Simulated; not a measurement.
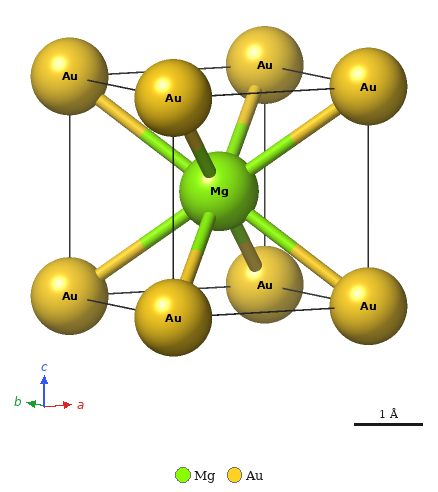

Fig. 1: The starting structure (ball-and-stick view of the cell of the calculation, seen at an oblique angle).

## Run report: MgAu, nudged elastic band (part 1 of 2)

MgAu (2 atoms in the cell), computed with DFT, PBEsol, PAW with the program's default frozen-core files, scalar-relativistic, no spin polarisation.

The structure derives from an entry of the Crystallography Open Database. It belongs to a series of runs on one base structure; here: atom 1 (Mg) and its images move by one cell vector a.

### Input file
```yaml
crystal:
  lattice:
    - [3.259, 0.0, 0.0]
    - [0.0, 3.259, 0.0]
    - [0.0, 0.0, 3.259]
  atoms:
    - { symbol: Mg, position: [0.5, 0.5, 0.5] }
    - { symbol: Au, position: [0.0, 0.0, 0.0] }
kpoints:
  mp_grid: { grid: [7, 7, 7] }
scf:
  occupations: { method: fermi_dirac, width: 0.05 }
hamiltonian:
  xc: pbesol
  pseudopotentials: { kind: paw }
output:
  forces: true
neb:
  images: 5
  f_tol: 0.05
  max_iterations: 40
  relax_end_points: true
  final_atoms:
    - { symbol: Mg, position: [1.5, 0.5, 0.5] }
    - { symbol: Au, position: [0.0, 0.0, 0.0] }
```

Machine: 4 threads of Intel Xeon (Granite Rapids), 64 GiB of memory available, shared host.

Run as:
```bash
dft run input.yaml --threads 4 --pin off --max-ram 4096MiB --backend cpu --events-out ev --progress --plain --runs-dir out
```

### Log
```
Warning: neb: disabling space-group detection — the band's intermediate images generally break the endpoint symmetry, so no spatial operation reduces the k-mesh or symmetrises the density, except that a semilocal band can use its path's symmetry ahead of convergence; time reversal is kept, so that k and −k are solved as one point where they differ and the mesh holds both, and exact exchange and, on two spinor components, a DFT+U term hold to it where the run has them: on two components no moment then forms, and a state that bears one, which a typed moment (crystal.atoms[].spin; refused beside efield: under a hybrid functional) reaches, can lie lower, under hf by electronvolts; crystal.symmetry.detect: false (a key that needs symmetry detection or time reversal refuses this as the deck is read) with time_reversal: false beside it drops time reversal too
Warning: between the path's two end points as given, atom 0 moves 3.259 Å, but a periodic copy of its final position lies 0.000 Å from its initial position (atoms with a nearer copy: 1). The path is placed between the positions as given. If the final geometry was wrapped back into the cell, it goes the long way round and its barrier is wrong: give each position of final_atoms that was wrapped, be it another atom's, in the copy that is meant, in a crystal or on a slab the one nearest to the atom's initial position, of atoms alone in their cell the one beside the others as in crystal.atoms, all in one place with crystal.atoms. If the atom really moves that far, or all atoms stand shifted by as much, ignore this warning
Engine: dft, x86_64-unknown-linux-gnu
Pseudopotentials: kind: paw
Pseudopotential: Mg, paw, valence charge 10, recommended cutoff 420 eV (normal), Mg.paw
Pseudopotential: Au, paw, valence charge 19, recommended cutoff 420 eV (normal), Au.paw
Functional definition: PBEsol
  exchange = pbesol_x
  correlation = pbesol_c
parallel-image band execution: 4 concurrent image workers
NEB image 0
Crystal: 2 atoms, lattice volume = 34.614 Å³
Basis set: ecut = 420 eV, 691 PW (Γ), exchange–correlation on 48×48×48 points (8 copies of the dense FFT grid, shifted against one another)
Bands: 19, of which v1, the nominal top of the filled ones, is band 15 counted from 1 (14 counted from 0)
Symmetry: 1 space group operations
k-points: 172 of 343 (time reversal used)
Non-local potential: Mg, projectors of the file, l = 0: 3, l = 1: 2, l = 2: 1
Non-local potential: Au, projectors of the file, l = 0: 3, l = 1: 2, l = 2: 2, l = 3: 1
PAW form: soft (Blöchl's): semilocal exchange-correlation on the pseudo side does not see the compensation charge
PAW frozen core: Mg, regenerated for the run's functional, and the local potential with it (the file was generated under x = pbe(κ = 0.804, μ = 0.2195149727645171), c = pbe(β = 0.06672455060314922))
PAW frozen core: Au, regenerated for the run's functional, and the local potential with it (the file was generated under x = pbe(κ = 0.804, μ = 0.2195149727645171), c = pbe(β = 0.06672455060314922))
PAW one-centre angular grid: Mg, 110 points (default); XC on 64 Gauss nodes
PAW one-centre angular grid: Au, 590 points (default); XC on 64 Gauss nodes
Initial density: superposition of atomic densities (neutral atoms: chi_scale 0, normalization atom), corrected by the library's trained network
Initial wavefunctions: pseudopotential atomic-orbital guess
Functional: x = pbesol(κ = 0.804, μ = 0.12345679012345678), c = pbesol(β = 0.046)
SCF iter   1: F=—  HF=-14920.371136 eV  |F-HF|=—  |Δ(HF+E_count)|=         —  Δρ=3.98e-3  dr2=4.45e-3  ethr=1.77e-3  ⟨swp⟩=5.1  Hψ=13896  notcnv=0
preconditioner: auto → none  [insulator: Δε(μ)=0.338 eV  Ē_g=10.895 eV  σ=0.050 eV  W_gap=0.60  n_scr=6 (ndim 8)  ℏωp=22.8 eV  f_vac=0.000  D(μ)=0.68/eV (n_scr^D=0)  ε∞_Penn≈5.4]
SCF iter   2: F=—  HF=-14920.370496 eV  |F-HF|=—  |Δ(HF+E_count)|=   6.40e-4  Δρ=1.57e-3  dr2=8.98e-4  ethr=1.54e-5  ⟨swp⟩=2.3  Hψ=6989  notcnv=0  defer=8
SCF iter   3: F=—  HF=-14920.370253 eV  |F-HF|=—  |Δ(HF+E_count)|=   2.43e-4  Δρ=7.61e-4  dr2=1.65e-4  ethr=3.10e-6  ⟨swp⟩=2.1  Hψ=4783  notcnv=0  defer=8
SCF iter   4: F=—  HF=-14920.370224 eV  |F-HF|=—  |Δ(HF+E_count)|=   2.88e-5  Δρ=3.44e-4  dr2=3.27e-5  ethr=5.69e-7  ⟨swp⟩=1.0  Hψ=3246  notcnv=0  defer=8
SCF iter   5: F=—  HF=-14920.370180 eV  |F-HF|=—  |Δ(HF+E_count)|=   4.45e-5  Δρ=7.25e-5  dr2=1.46e-6  ethr=1.13e-7  ⟨swp⟩=2.5  Hψ=4428  notcnv=0  defer=8
SCF iter   6: F=-14920.370179 eV  HF=-14920.370179 eV  |F-HF|=1.12e-8  |Δ(HF+E_count)|=   2.66e-7  Δρ=8.54e-6  dr2=2.12e-8  ethr=3.45e-10  ⟨swp⟩=3.5  Hψ=12320  notcnv=0
SCF 1 converged in 6 iterations: F = -14920.370179 eV  dr2 = 2.12e-8
  greatest PAW one-centre occupation: 1.001 electrons in one spin orbital (limit 2), on the Au atom at site 1 (counted from 0), in its partial waves of l = 0
NSCF: frozen V_eff on 172 k-points
NEB image 6
SCF iter   1: F=—  HF=-14920.371136 eV  |F-HF|=—  |Δ(HF+E_count)|=         —  Δρ=3.98e-3  dr2=4.45e-3  ethr=1.77e-3  ⟨swp⟩=5.1  Hψ=13896  notcnv=0
SCF iter   2: F=—  HF=-14920.370495 eV  |F-HF|=—  |Δ(HF+E_count)|=   6.41e-4  Δρ=1.57e-3  dr2=8.98e-4  ethr=1.54e-5  ⟨swp⟩=2.3  Hψ=6989  notcnv=0  defer=8
SCF iter   3: F=—  HF=-14920.370253 eV  |F-HF|=—  |Δ(HF+E_count)|=   2.43e-4  Δρ=7.61e-4  dr2=1.65e-4  ethr=3.10e-6  ⟨swp⟩=2.1  Hψ=4783  notcnv=0  defer=8
SCF iter   4: F=—  HF=-14920.370224 eV  |F-HF|=—  |Δ(HF+E_count)|=   2.82e-5  Δρ=3.44e-4  dr2=3.27e-5  ethr=5.69e-7  ⟨swp⟩=1.0  Hψ=3246  notcnv=0  defer=8
SCF iter   5: F=—  HF=-14920.370180 eV  |F-HF|=—  |Δ(HF+E_count)|=   4.47e-5  Δρ=7.25e-5  dr2=1.46e-6  ethr=1.13e-7  ⟨swp⟩=2.5  Hψ=4428  notcnv=0  defer=8
SCF iter   6: F=-14920.370179 eV  HF=-14920.370179 eV  |F-HF|=1.12e-8  |Δ(HF+E_count)|=   2.66e-7  Δρ=8.54e-6  dr2=2.12e-8  ethr=3.45e-10  ⟨swp⟩=3.5  Hψ=12323  notcnv=0
SCF 2 converged in 6 iterations: F = -14920.370179 eV  dr2 = 2.12e-8
[... from here on the iterations of each SCF are left out, up to the last one ...]
NSCF: frozen V_eff on 172 k-points
NEB end point (image 0): max|allowed force component| = 2.372e-7 eV/Å (the criterion of neb.relax_end_points is 1.000e-2)
NEB end point (image 6): max|allowed force component| = 1.974e-7 eV/Å (the criterion of neb.relax_end_points is 1.000e-2)
NEB image 0, for its relaxation
Initial density: handed on by an earlier stage of this run
Initial wavefunctions: those handed on with the density
preconditioner: auto → none  [insulator: Δε(μ)=0.328 eV  Ē_g=10.911 eV  σ=0.050 eV  W_gap=0.60  n_scr=6 (ndim 8)  ℏωp=22.8 eV  f_vac=0.000  D(μ)=0.68/eV (n_scr^D=0)  ε∞_Penn≈5.3]
SCF 3 converged in 2 iterations: F = -14920.370179 eV  dr2 = 5.54e-9
NEB image 0, for its relaxation
SCF 4 converged in 7 iterations: F = -14920.369845 eV  dr2 = 4.27e-12
NEB image 0, for its relaxation
SCF 5 converged in 7 iterations: F = -14920.369845 eV  dr2 = 5.23e-11
NEB image 0, for its relaxation
SCF 6 converged in 7 iterations: F = -14920.369845 eV  dr2 = 3.23e-11
NEB image 0, for its relaxation
SCF 7 converged in 7 iterations: F = -14920.369845 eV  dr2 = 5.25e-11
NEB image 0, for its relaxation
SCF 8 converged in 7 iterations: F = -14920.369845 eV  dr2 = 3.25e-11
NEB image 0, for its relaxation
SCF 9 converged in 7 iterations: F = -14920.369845 eV  dr2 = 5.26e-11
NEB image 0, for its relaxation
SCF 10 converged in 5 iterations: F = -14920.370179 eV  dr2 = 6.28e-8
NEB image 0
SCF 11 converged in 2 iterations: F = -14920.370179 eV  dr2 = 1.67e-8
NSCF: frozen V_eff on 172 k-points
NEB end point (image 0): relaxed in 49 SCF iterations, -0.000000 eV lower, largest move of an atom 0.000 Å; tested for a saddle point, 0 escaped on the way
NEB image 6, for its relaxation
SCF 12 converged in 2 iterations: F = -14920.370179 eV  dr2 = 5.54e-9
NEB image 6, for its relaxation
SCF 13 converged in 7 iterations: F = -14920.369845 eV  dr2 = 4.26e-12
NEB image 6, for its relaxation
SCF 14 converged in 7 iterations: F = -14920.369845 eV  dr2 = 5.22e-11
NEB image 6, for its relaxation
SCF 15 converged in 7 iterations: F = -14920.369845 eV  dr2 = 3.24e-11
NEB image 6, for its relaxation
SCF 16 converged in 7 iterations: F = -14920.369845 eV  dr2 = 5.25e-11
NEB image 6, for its relaxation
SCF 17 converged in 7 iterations: F = -14920.369845 eV  dr2 = 3.26e-11
NEB image 6, for its relaxation
SCF 18 converged in 7 iterations: F = -14920.369845 eV  dr2 = 5.26e-11
NEB image 6, for its relaxation
SCF 19 converged in 5 iterations: F = -14920.370179 eV  dr2 = 6.28e-8
NEB image 6
SCF 20 converged in 2 iterations: F = -14920.370179 eV  dr2 = 1.67e-8
NSCF: frozen V_eff on 172 k-points
NEB end point (image 6): relaxed in 49 SCF iterations, -0.000000 eV lower, largest move of an atom 0.000 Å; tested for a saddle point, 0 escaped on the way
NEB image 1
Symmetry: 8 space group operations
k-points: 40 of 343 (time reversal used)
preconditioner: auto → none  [insulator: Δε(μ)=0.217 eV  Ē_g=11.022 eV  σ=0.050 eV  W_gap=0.57  n_scr=6 (ndim 8)  ℏωp=22.8 eV  f_vac=0.000  D(μ)=0.48/eV (n_scr^D=0)  ε∞_Penn≈5.3]
SCF 21 converged in 6 iterations: F = -14919.874101 eV  dr2 = 9.01e-9
NEB image 2
preconditioner: auto → none  [insulator: Δε(μ)=0.267 eV  Ē_g=11.278 eV  σ=0.050 eV  W_gap=0.78  n_scr=6 (ndim 8)  ℏωp=22.8 eV  f_vac=0.000  D(μ)=0.62/eV (n_scr^D=0)  ε∞_Penn≈5.1]
SCF 22 converged in 6 iterations: F = -14918.571533 eV  dr2 = 6.05e-9
NEB image 3
preconditioner: auto → none  [metal: Δε(μ)=0.006 eV  Ē_g=11.432 eV  σ=0.050 eV  W_gap=0.03  n_scr=6 (ndim 8)  ℏωp=22.8 eV  f_vac=0.000  D(μ)=0.63/eV (n_scr^D=0)  sad-step TF]
SCF 23 converged in 6 iterations: F = -14917.754364 eV  dr2 = 4.40e-8
NEB image 4
SCF 24 converged in 6 iterations: F = -14918.571533 eV  dr2 = 6.06e-9
NEB image 5
SCF 25 converged in 6 iterations: F = -14919.874101 eV  dr2 = 8.99e-9
NEB iter   1: max|band force component| = 9.404e-7 eV/Å  barrier→ = 2.6158 eV  barrier← = 2.6158 eV  CI = image 3  Δτ_max = 0.0000 Å  (46 SCF iters)
NEB image 1
preconditioner: auto → none  [insulator: Δε(μ)=0.210 eV  Ē_g=11.048 eV  σ=0.050 eV  W_gap=0.56  n_scr=6 (ndim 8)  ℏωp=22.8 eV  f_vac=0.000  D(μ)=0.48/eV (n_scr^D=0)  ε∞_Penn≈5.2]
SCF 26 converged in 2 iterations: F = -14919.874101 eV  dr2 = 1.94e-9
NEB image 2
preconditioner: auto → none  [insulator: Δε(μ)=0.270 eV  Ē_g=11.299 eV  σ=0.050 eV  W_gap=0.77  n_scr=6 (ndim 8)  ℏωp=22.8 eV  f_vac=0.000  D(μ)=0.62/eV (n_scr^D=0)  ε∞_Penn≈5.1]
SCF 27 converged in 2 iterations: F = -14918.571533 eV  dr2 = 9.33e-10
NEB image 3
preconditioner: auto → none  [metal: Δε(μ)=0.204 eV  Ē_g=11.434 eV  σ=0.050 eV  W_gap=0.49  n_scr=6 (ndim 8)  ℏωp=22.8 eV  f_vac=0.000  D(μ)=0.63/eV (n_scr^D=0)]
SCF 28 converged in 2 iterations: F = -14917.754364 eV  dr2 = 4.11e-9
NEB image 4
SCF 29 converged in 2 iterations: F = -14918.571533 eV  dr2 = 9.35e-10
NEB image 5
SCF 30 converged in 2 iterations: F = -14919.874101 eV  dr2 = 1.94e-9
NEB image 1
NSCF: frozen V_eff on 172 k-points
NEB image 2
NSCF: frozen V_eff on 172 k-points
NEB image 4
NSCF: frozen V_eff on 172 k-points
NEB image 5
NSCF: frozen V_eff on 172 k-points
NEB image 3
NSCF: frozen V_eff on 172 k-points
the band table was solved once a step of the walk had ended and its energy, with any forces and stress, was formed, with the checks that follow a solve (15689 applications of the Hamiltonian). They found nothing against the state; the energy, forces and stress were not computed again (output.eigenvalues in the input reference)
```

Time and hardware: the run behind this (2 atoms in its input) took 52 s of wall time on 4 threads of Intel Xeon 6975P-C (Granite Rapids). The machine was shared, so the time is rough. The program was a development build.
